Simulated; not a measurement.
# Single-point calculation, with input and output: NaBNH$_{2}$ (charge −1)

System: NaBNH$_{2}$, charge −1.
Method: RKS wB97M-V/def2-TZVPPD.

The geometry comes from this level: PBE0-D4/def2-TZVPD.

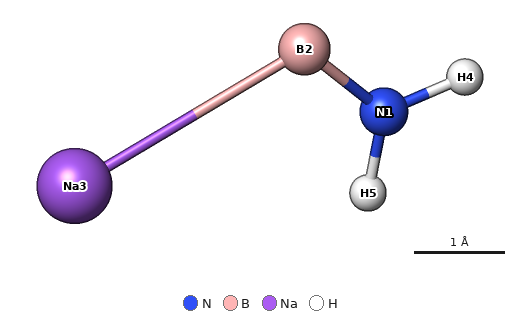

Fig. 1: The input geometry (ball-and-stick view, seen at a tilt; atoms are numbered from 1 in the order of the input). Sticks mark near contacts.

**The input**
```yaml
crystal:
  periodic: [false, false, false]
  atoms:
    - {symbol: N, position_ang: [-0.799713, 0.105862, -0.778456]}
    - {symbol: B, position_ang: [0.141396, 0.278065, 0.238731]}
    - {symbol: Na, position_ang: [2.569163, -1.472330, -0.156022]}
    - {symbol: H, position_ang: [-1.666300, 0.628101, -0.779627]}
    - {symbol: H, position_ang: [-0.697160, -0.522879, -1.557537]}
basis:
  gaussian: {orbitals: "def2-TZVPPD.json"}
total_charge: -1
hamiltonian: {xc: {name: wB97M-V}}
```

Launch command:
```bash
dft run in.yaml --threads 2 --pin off --events-out ev --progress --plain --max-ram 4352MiB
```

**What the program printed**
```
Functional definition: wB97M-V
  name "wB97M-V"
  cite "Mardirossian & Head-Gordon, J. Chem. Phys. 144, 214110 (2016) doi:10.1063/1.4952647"
  cite "Becke, J. Chem. Phys. 107, 8554 (1997) doi:10.1063/1.475007"
  cite "Vydrov & Van Voorhis, J. Chem. Phys. 133, 244103 (2010) doi:10.1063/1.3521275"
  # Of w^i u^j: cxij and so on, Table III.
  parameter omega = 0.3/bohr
  parameter cx = 0.15
  parameter cx01 = 1.007
  parameter cx10 = 0.259
  parameter css00 = 0.443
  parameter css04 = -1.437
  parameter css10 = -4.535
  parameter css20 = -3.390
  parameter css43 = 4.278
  parameter cos00 = 1.000
  parameter cos10 = 1.358
  parameter cos20 = 2.924
  parameter cos21 = -8.812
  parameter cos60 = -1.390
  parameter cos61 = 9.142
  parameter b = 6.0
  parameter c = 0.01
  gx(w, u) = 1 - cx + cx01*u + cx10*w
  gss(w, u) = css00 + css04*u^4 + css10*w + css20*w^2 + css43*w^4*u^3
  gos(w, u) = cos00 + cos10*w + (cos20 + cos21*u)*w^2 + (cos60 + cos61*u)*w^6
  exchange = spin_sum(e_x_unif_sr(omega)*gx(b97_w, b97_u_x)) + cx*exact_x_sr(omega) + exact_x_lr(omega)
  correlation = spin_sum(e_c_pw_mod_same_spin*gss(b97_w, b97_u_same))
      + integral(e_c_pw_mod_opposite_spin*gos(b97_w_opposite, b97_u_opposite)) + vv10(b, c)
780 factors; their error is unknown
292 factors; integrals over basis functions are off by at most 3.5e-5 eV
mean field evaluation 1: about -6611.2417 eV, gradient 1.4e1 eV
mean field evaluation 2: about -6612.5883 eV, gradient 8.7e0 eV
mean field evaluation 4: about -6612.8194 eV, gradient 9.4e-1 eV
mean field evaluation 8: about -6612.8302 eV, gradient 1.9e-1 eV
mean field evaluation 16: about -6612.8457 eV, gradient 3.2e-3 eV
mean field evaluation 32: about -6612.6826 eV, gradient 2.2e0 eV
mean field -6612.84568864 eV, -243.0175967097 hartree, gradient 4.0e-5 eV, S^2 0.000000; 2 other end points of the search recorded, 0 dependent functions left out
reference -6612.84576520 eV, -243.0175995234 hartree; 13, 13 occupied and 130, 130 virtual orbitals, 780 factors
Total energy: -6612.84576520 eV, -243.0175995234 hartree
```

**Key numbers**

- outcome: converged
- total energy: −6612.8458 eV
- SCF solution under orbital rotations: stable
- hardware: 2 threads of Arm Neoverse V1, 23 GiB of memory available, shared host
- wall time: 14 s (CPU time 24 s)
- peak memory: 0.31 GiB
